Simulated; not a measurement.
# Heat capacity of ZnO from its phonons

Zincite (ZnO) in the hexagonal space group P6₃mc; a = 3.235 Å and c = 5.211 Å. The phonons behind the curve were computed with r²SCAN from the forces in 3 × 3 × 2 supercells with displaced atoms, at the computed lattice constants.

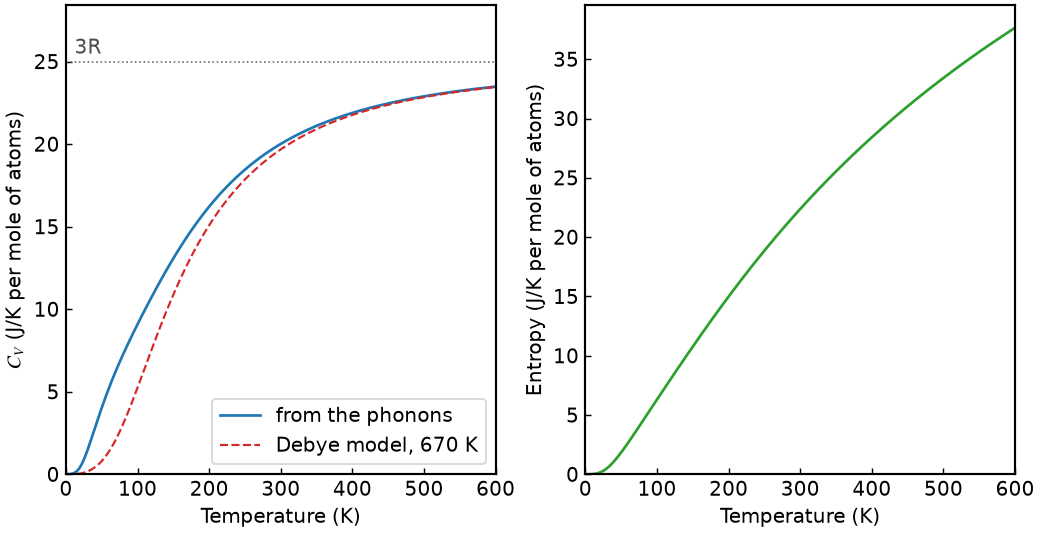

At 300 K the heat capacity is 20.0 J/K per mole of atoms, 80 % of the classical 3R = 24.9. It passes half of the classical value at 142 K. The highest phonon frequency is 564 cm⁻¹, which corresponds to 812 K: far below that temperature the stiffest modes are hardly excited. The dashed line is a Debye model with 670 K, taken from the second moment of the spectrum. It departs most near 79 K, where it is 4.2 J/K lower than the sum over the computed modes. The vibrational entropy at 300 K is 22.3 J/K per mole of atoms. All of this is harmonic, at constant volume.

Cost of the run (finite-displacement phonons and thermal conductivity, r2SCAN, ZnO, 4 atoms in the unit cell, k-mesh 9×9×6, cutoff 500 eV, supercell 3×3×2, third-order supercell 3×3×2, dense mesh 17×17×9): 15 min of wall time on 1 × NVIDIA GB200 (shared by up to 2 runs) with 18 threads of Arm Neoverse V2, shared host.
